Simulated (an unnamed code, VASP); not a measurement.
# MnAs in two plane-wave programs

Aim: how closely do two programs agree when they are given the same cell, functional and k mesh? The cell comes out of the VASP series on this material, whose earlier steps may have relaxed, scaled or displaced it; both programs get it as it stands.

Calculated with the unnamed code; plane waves, with VASP 6.6.1 beside it; single point at PBE with D3(BJ), DFT+U, band structure at PBE with D3(BJ), DFT+U and electric field gradients at PBE with D3(BJ), DFT+U.

In doubt: too few empty bands were carried, so the values of those runs are not to be relied on.

**1. Set-up**

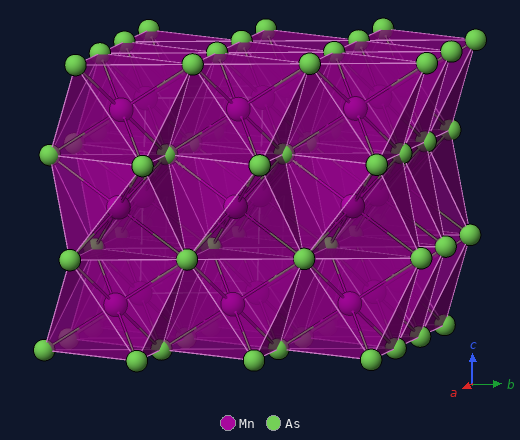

Start, viewed slightly off an axis; manganese purple, arsenic green. 2×2×1 cells are drawn. Some periodic images of atoms are drawn too.

**2. VASP: single point, PBE with D3(BJ), DFT+U**

A single point gives forces, pressure and levels at one fixed geometry, so differences don't come from the geometry; what else differs is listed under the comparison.

Lines of VASP's logs that name or quote its potential files are left out.

The input, INCAR:

```
SYSTEM = MnAs
PREC = Accurate
ENCUT = 400
EDIFF = 1E-06
NELM = 100
ISMEAR = 0
SIGMA = 0.05
LREAL = .FALSE.
ALGO = Normal
GGA = PE
IVDW = 12
NBANDS = 26
ISPIN = 2
MAGMOM = 4 4 0 0
LDAU = .TRUE.
LDAUTYPE = 2
LDAUL = 2 -1
LDAUU = 3 0
LDAUJ = 0 0
LDAUPRINT = 1
LASPH = .TRUE.
LMAXMIX = 4
LORBIT = 11
LWAVE = .FALSE.
LCHARG = .TRUE.
ISIF = 2
LELF = .TRUE.
LVHAR = .TRUE.
```

The input, POSCAR:

```
MnAs
1.0
    3.7619062128      0.0000000000      0.0000000000
   -1.8809531064      3.2579063469      0.0000000000
    0.0000000000      0.0000000000      5.9710216440
Mn As
2 2
Direct
    0.0000000000      0.0000000000      0.0000000000
    0.0000000000      0.0000000000      0.5000000000
    0.3333333333      0.6666666667      0.2500000000
    0.6666666667      0.3333333333      0.7500000000
```

The input, KPOINTS:

```
Automatic mesh
0
Gamma
6 6 4
0 0 0
```

The projector-augmented-wave data sets are Mn_pv and As (PBE family, release 64).

Launch:

```bash
> mpirun -np 4 vasp_std
```

Numbers of over 12 decimals in the logs are rounded to 6 here.

What it wrote:

```text
[banner, memory and clock lines left out]
running    4 mpi-ranks, on    1 nodes
 distrk:  each k-point on    4 cores,    1 groups
 distr:  one band on    1 cores,    4 groups

 POSCAR found type information on POSCAR MnAs
 POSCAR found :  2 types and       4 ions
 LDA part: xc-table for (Slater+PW92), standard interpolation
|                                                                             |
|           W    W    AA    RRRRR   N    N  II  N    N   GGGG   !!!           |
|           W    W   A  A   R    R  NN   N  II  NN   N  G    G  !!!           |
|           W    W  A    A  R    R  N N  N  II  N N  N  G       !!!           |
|           W WW W  AAAAAA  RRRRR   N  N N  II  N  N N  G  GGG   !            |
|           WW  WW  A    A  R   R   N   NN  II  N   NN  G    G                |
|           W    W  A    A  R    R  N    N  II  N    N   GGGG   !!!           |
|                                                                             |
|     The number of bands has been changed from the values supplied in        |
|     The orbitals not found in the WAVECAR file will be initialized with     |
|     random numbers, which is usually adequate. For correlated               |
|     calculations, however, you should redo the groundstate calculation.     |
|     I found NBANDS = 26. Now, NBANDS = 28.                                  |
|                                                                             |

 POSCAR, INCAR and KPOINTS ok, starting setup
 FFT: planning ... GRIDC
 FFT: planning ... GRID_SOFT
 FFT: planning ... GRID
 WAVECAR not read
 entering main loop
       N       E                     dE             d eps       ncg     rms          rms(c)
DAV:   1     0.295507976818E+03    0.29551E+03   -0.17546E+04  2576   0.114E+03
DAV:   2    -0.779777617876E+01   -0.30331E+03   -0.28996E+03  2388   0.341E+02
DAV:   3    -0.253776837131E+02   -0.17580E+02   -0.17167E+02  2700   0.896E+01
DAV:   4    -0.257306813469E+02   -0.35300E+00   -0.35184E+00  2592   0.121E+01
DAV:   5    -0.257349952136E+02   -0.43139E-02   -0.43135E-02  2564   0.157E+00    0.152E+01
DAV:   6    -0.256361636970E+02    0.98832E-01   -0.24444E+01  2476   0.529E+01    0.196E+01
DAV:   7    -0.247950161018E+02    0.84115E+00   -0.49854E+00  2472   0.253E+01    0.740E+00
DAV:   8    -0.248800563216E+02   -0.85040E-01   -0.36294E-01  2652   0.461E+00    0.430E+00
DAV:   9    -0.248507617608E+02    0.29295E-01   -0.84892E-02  2608   0.258E+00    0.171E+00
DAV:  10    -0.248802360358E+02   -0.29474E-01   -0.28063E-02  2588   0.175E+00    0.386E-01
DAV:  11    -0.248817568671E+02   -0.15208E-02   -0.41345E-03  2640   0.425E-01    0.123E-01
DAV:  12    -0.248818887080E+02   -0.13184E-03   -0.40300E-04  2488   0.150E-01    0.670E-02
DAV:  13    -0.248819377949E+02   -0.49087E-04   -0.95492E-05  2712   0.696E-02    0.434E-02
DAV:  14    -0.248819480534E+02   -0.10258E-04   -0.16076E-05  2524   0.329E-02    0.260E-02
DAV:  15    -0.248819520331E+02   -0.39798E-05   -0.34235E-06  2212   0.165E-02    0.698E-03
DAV:  16    -0.248819516367E+02    0.39645E-06   -0.25105E-06  2096   0.839E-03
   1 F= -.26254900E+02 E0= -.26254278E+02  d E =-.124449E-02  mag=     7.9928
```

OUTCAR, selected parts (step 2):

```text
ion  position               nearest neighbor table
   1  0.000  0.000  0.000-   3 2.64   4 2.64   3 2.64   4 2.64   4 2.64   3 2.64   2 2.99   2 2.99

  LATTYP: Found a hexagonal cell.
 ALAT       =     3.7619062128
 C/A-ratio  =     1.5872329894

 Subroutine GETGRP returns: Found 24 space group operations
 (whereof 12 operations were pure point group operations)

The static configuration has the point symmetry D_3d.
 The point group associated with its full space group is D_6h.

 Found     21 irreducible k-points:

   k-points           NKPTS =     21   k-points in BZ     NKDIM =     21   number of bands    NBANDS=     28

   dimension x,y,z NGX =    28 NGY =   28 NGZ =   40
   dimension x,y,z NGXF=    56 NGYF=   56 NGZF=   80

   ENCUT  =  400.0 eV  29.40 Ry    5.42 a.u.   6.13  6.13  9.74*2*pi/ulx,y,z

   NELECT =      36.0000    total number of electrons

 k-points in reciprocal lattice and weights: Automatic mesh
   0.00000000  0.00000000  0.00000000       0.007
   0.16666667  0.00000000  0.00000000       0.042
   0.33333333 -0.00000000  0.00000000       0.042
   0.50000000 -0.00000000  0.00000000       0.021
   0.16666667  0.16666667  0.00000000       0.042
   0.33333333  0.16666667  0.00000000       0.083
   0.33333333  0.33333333  0.00000000       0.014
   0.00000000  0.00000000  0.25000000       0.014
   0.16666667  0.00000000  0.25000000       0.083
[...]
0.33333333  0.16666667  0.50000000       0.083
   0.33333333  0.33333333  0.50000000       0.014

atom =   1  type =  1  l = 2

 onsite density matrix

spin component  1

  0.9044 -0.0000  0.0000  0.0214 -0.0000
 -0.0000  0.8861 -0.0000 -0.0000  0.0214
  0.0000 -0.0000  0.9206  0.0000 -0.0000
  0.0214 -0.0000  0.0000  0.8861 -0.0000
 -0.0000  0.0214 -0.0000 -0.0000  0.9044

spin component  2

  0.0763  0.0000  0.0000 -0.0639  0.0000
  0.0000  0.1190  0.0000 -0.0000 -0.0639
  0.0000  0.0000  0.0528 -0.0000 -0.0000
 -0.0639 -0.0000 -0.0000  0.1190  0.0000
  0.0000 -0.0639 -0.0000  0.0000  0.0763

 occupancies and eigenvectors

  o =  0.0302  v =  0.0000  0.0000  0.0000  0.0000  0.0000  0.0002 -0.5844 -0.0000  0.0001 -0.8115      0.0000  0.0000  0.0000  0.0000  0.0000  0.0000  0.0000  0.0000  0.0000  0.0000
  o =  0.0302  v =  0.0000  0.0000  0.0000  0.0000  0.0000 -0.8115 -0.0001 -0.0000 -0.5844 -0.0002      0.0000  0.0000  0.0000  0.0000  0.0000  0.0000  0.0000  0.0000  0.0000  0.0000
  o =  0.0528  v =  0.0000  0.0000  0.0000  0.0000  0.0000 -0.0000  0.0000 -1.0000 -0.0000  0.0000      0.0000  0.0000  0.0000  0.0000  0.0000  0.0000  0.0000  0.0000  0.0000  0.0000
  o =  0.1650  v =  0.0000  0.0000  0.0000  0.0000  0.0000 -0.0000  0.8115  0.0000  0.0000 -0.5844      0.0000  0.0000  0.0000  0.0000  0.0000  0.0000  0.0000  0.0000  0.0000  0.0000
  o =  0.1650  v =  0.0000  0.0000  0.0000  0.0000  0.0000 -0.5844 -0.0000 -0.0000  0.8115  0.0000      0.0000  0.0000  0.0000  0.0000  0.0000  0.0000  0.0000  0.0000  0.0000  0.0000
  o =  0.8720  v =  0.0000 -0.8345  0.0000 -0.0000  0.5510  0.0000  0.0000  0.0000  0.0000  0.0000      0.0000  0.0000  0.0000  0.0000  0.0000  0.0000  0.0000  0.0000  0.0000  0.0000
  o =  0.8720  v =  0.5510  0.0000 -0.0000 -0.8345  0.0000  0.0000  0.0000  0.0000  0.0000  0.0000      0.0000  0.0000  0.0000  0.0000  0.0000  0.0000  0.0000  0.0000  0.0000  0.0000
  o =  0.9185  v =  0.0000  0.5510  0.0000  0.0000  0.8345  0.0000  0.0000  0.0000  0.0000  0.0000      0.0000  0.0000  0.0000  0.0000  0.0000  0.0000  0.0000  0.0000  0.0000  0.0000
  o =  0.9185  v = -0.8345  0.0000 -0.0000 -0.5510  0.0000  0.0000  0.0000  0.0000  0.0000  0.0000      0.0000  0.0000  0.0000  0.0000  0.0000  0.0000  0.0000  0.0000  0.0000  0.0000
  o =  0.9206  v =  0.0000 -0.0000  1.0000 -0.0000 -0.0000  0.0000  0.0000  0.0000  0.0000  0.0000      0.0000  0.0000  0.0000  0.0000  0.0000  0.0000  0.0000  0.0000  0.0000  0.0000

atom =   2  type =  1  l = 2

 onsite density matrix

spin component  1

  0.9044 -0.0000  0.0000 -0.0214 -0.0000
 -0.0000  0.8861  0.0000 -0.0000 -0.0214
  0.0000  0.0000  0.9206 -0.0000 -0.0000
 -0.0214 -0.0000 -0.0000  0.8861  0.0000
 -0.0000 -0.0214 -0.0000  0.0000  0.9044

spin component  2

  0.0763  0.0000  0.0000  0.0639  0.0000
  0.0000  0.1190 -0.0000 -0.0000  0.0639
  0.0000 -0.0000  0.0528  0.0000 -0.0000
  0.0639 -0.0000  0.0000  0.1190 -0.0000
  0.0000  0.0639 -0.0000 -0.0000  0.0763

 occupancies and eigenvectors

  o =  0.0302  v =  0.0000  0.0000  0.0000  0.0000  0.0000  0.0001  0.5844 -0.0000 -0.0001 -0.8115      0.0000  0.0000  0.0000  0.0000  0.0000  0.0000  0.0000  0.0000  0.0000  0.0000
  o =  0.0302  v =  0.0000  0.0000  0.0000  0.0000  0.0000 -0.8115  0.0001 -0.0000  0.5844 -0.0001      0.0000  0.0000  0.0000  0.0000  0.0000  0.0000  0.0000  0.0000  0.0000  0.0000
  o =  0.0528  v =  0.0000  0.0000  0.0000  0.0000  0.0000 -0.0000 -0.0000 -1.0000  0.0000  0.0000      0.0000  0.0000  0.0000  0.0000  0.0000  0.0000  0.0000  0.0000  0.0000  0.0000
  o =  0.1650  v =  0.0000  0.0000  0.0000  0.0000  0.0000 -0.0000 -0.8115  0.0000 -0.0000 -0.5844      0.0000  0.0000  0.0000  0.0000  0.0000  0.0000  0.0000  0.0000  0.0000  0.0000
  o =  0.1650  v =  0.0000  0.0000  0.0000  0.0000  0.0000 -0.5844  0.0000 -0.0000 -0.8115  0.0000      0.0000  0.0000  0.0000  0.0000  0.0000  0.0000  0.0000  0.0000  0.0000  0.0000
  o =  0.8720  v =  0.0000  0.8345  0.0000 -0.0000  0.5510  0.0000  0.0000  0.0000  0.0000  0.0000      0.0000  0.0000  0.0000  0.0000  0.0000  0.0000  0.0000  0.0000  0.0000  0.0000
  o =  0.8720  v =  0.5510  0.0000 -0.0000  0.8345  0.0000  0.0000  0.0000  0.0000  0.0000  0.0000      0.0000  0.0000  0.0000  0.0000  0.0000  0.0000  0.0000  0.0000  0.0000  0.0000
  o =  0.9185  v =  0.0000  0.5510 -0.0000  0.0000 -0.8345  0.0000  0.0000  0.0000  0.0000  0.0000      0.0000  0.0000  0.0000  0.0000  0.0000  0.0000  0.0000  0.0000  0.0000  0.0000
  o =  0.9185  v = -0.8345  0.0000 -0.0000  0.5510  0.0000  0.0000  0.0000  0.0000  0.0000  0.0000      0.0000  0.0000  0.0000  0.0000  0.0000  0.0000  0.0000  0.0000  0.0000  0.0000
  o =  0.9206  v =  0.0000 -0.0000 -1.0000 -0.0000  0.0000  0.0000  0.0000  0.0000  0.0000  0.0000      0.0000  0.0000  0.0000  0.0000  0.0000  0.0000  0.0000  0.0000  0.0000  0.0000

 average (electrostatic) potential at core
       1 -69.0789       2 -69.0789       3 -48.2386       4 -48.2386

 E-fermi :   6.2656

 spin component 1
 k-point     1 :       0.0000    0.0000    0.0000
  band No.  band energies     occupation
    ...
     15       1.8321      1.00000
     16       1.8321      1.00000
     17       2.4067      1.00000
     18       2.4067      1.00000
     19       3.4928      1.00000
     20       6.8462      0.00000
     21       6.8462      0.00000
     22       7.3867      0.00000
     23       8.2960      0.00000
     24       8.2960      0.00000
    ...

 k-point     2 :       0.1667    0.0000    0.0000
  band No.  band energies     occupation
    ...
     17       2.3138      1.00000
     18       2.3986      1.00000
     19       3.4712      1.00000
     20       4.8944      1.00000
     21       6.1143      0.99999
     22       6.6828      0.00000
     23       7.5835      0.00000
     24       8.3800      0.00000
     25      11.0042      0.00000
     26      11.7948      0.00000
    ...

 k-point     3 :       0.3333   -0.0000    0.0000
  band No.  band energies     occupation
    ...
     18       2.3839      1.00000
     19       3.1276      1.00000
     20       3.3681      1.00000
     21       4.8294      1.00000
     22       4.9588      1.00000
     23       7.0463      0.00000
     24       8.4409      0.00000
     25      10.4706      0.00000
     26      11.0872      0.00000
     27      11.1624      0.00000
    ...

 k-point     4 :       0.5000   -0.0000    0.0000
  band No.  band energies     occupation
    ...
     19       2.5172      1.00000
     20       3.0211      1.00000
     21       3.9554      1.00000
     22       4.3934      1.00000
     23       6.0816      1.00000
     24       8.4573      0.00000
     25      10.3783      0.00000
     26      10.4511      0.00000
     27      11.1360      0.00000
     28      11.8894      0.00000

 k-point     5 :       0.1667    0.1667    0.0000
  band No.  band energies     occupation
    ...
     17       2.2283      1.00000
     18       2.3791      1.00000
     19       3.4584      1.00000
     20       3.5068      1.00000
     21       4.3045      1.00000
     22       6.8132      0.00000
     23       6.8790      0.00000
     24       7.4590      0.00000
     25      10.6532      0.00000
     26      12.3493      0.00000
    ...

 k-point     6 :       0.3333    0.1667    0.0000
  band No.  band energies     occupation
    ...
     18       2.4524      1.00000
     19       2.6360      1.00000
     20       3.2319      1.00000
     21       3.6383      1.00000
     22       5.1884      1.00000
     23       6.2998      0.16686
     24       6.7244      0.00000
     25       9.2866      0.00000
     26      11.9256      0.00000
     27      12.7718      0.00000
    ...

 Edisp (eV)   -1.37295

  Total       0.00219     0.00219    -0.00357     0.00000     0.00000    -0.00000
  in kB       0.04804     0.04804    -0.07824     0.00000     0.00000    -0.00000
  external pressure =        0.01 kB  Pullay stress =        0.00 kB

  energy-cutoff  :      400.00
  volume of cell :       73.18
      direct lattice vectors                 reciprocal lattice vectors
     3.761906213  0.000000000  0.000000000     0.265822682  0.153472797  0.000000000
    -1.880953106  3.257906347  0.000000000     0.000000000  0.306945594  0.000000000
     0.000000000  0.000000000  5.971021644     0.000000000  0.000000000  0.167475528

 POSITION                                       TOTAL-FORCE (eV/Angst)
 -----------------------------------------------------------------------------------
      0.00000      0.00000      0.00000         0.000000      0.000000      0.000000
      0.00000      0.00000      2.98551         0.000000      0.000000      0.000000
     -0.00000      2.17194      1.49276        -0.000000      0.000000     -0.000000
      1.88095      1.08597      4.47827        -0.000000     -0.000000      0.000000
 -----------------------------------------------------------------------------------
    total drift:                               -0.000000      0.000000     -0.000000

  FREE ENERGIE OF THE ION-ELECTRON SYSTEM (eV)
  ---------------------------------------------------
  free  energy   TOTEN  =       -26.2549002963 eV

  energy  without entropy=      -26.2536558056  energy(sigma->0) =      -26.25427805

 total charge
# of ion       s       p       d       tot
------------------------------------------
    1        0.277   6.230   4.925  11.432
    2        0.277   6.230   4.925  11.432
    3        1.242   1.534   0.032   2.807
    4        1.242   1.534   0.032   2.807
--------------------------------------------------
tot          3.038  15.528   9.912  28.478

 magnetization (x)
# of ion       s       p       d       tot
------------------------------------------
    1        0.049   0.033   4.050   4.131
    2        0.049   0.033   4.050   4.131
    3        0.020  -0.226   0.009  -0.197
    4        0.020  -0.226   0.009  -0.197
--------------------------------------------------
tot          0.137  -0.386   8.118   7.869

[... 6 further parts left out ...]
```

The run ends at a pressure of 0.00 GPa.

(Continued in part 2 of 3.)

[Lines on the potential files, build, host, timing and source positions are cut from VASP's logs without a mark.]

[Logs are printed without paths, hosts, clocks, repeated set-up lines and the standing remarks that a program may print on its own settings, such as how far it seeks lower states.]

[Hosts, paths, dates, database ids (printed as entryN), source tags and the programs' standing remarks are cut or masked in the printed files.]
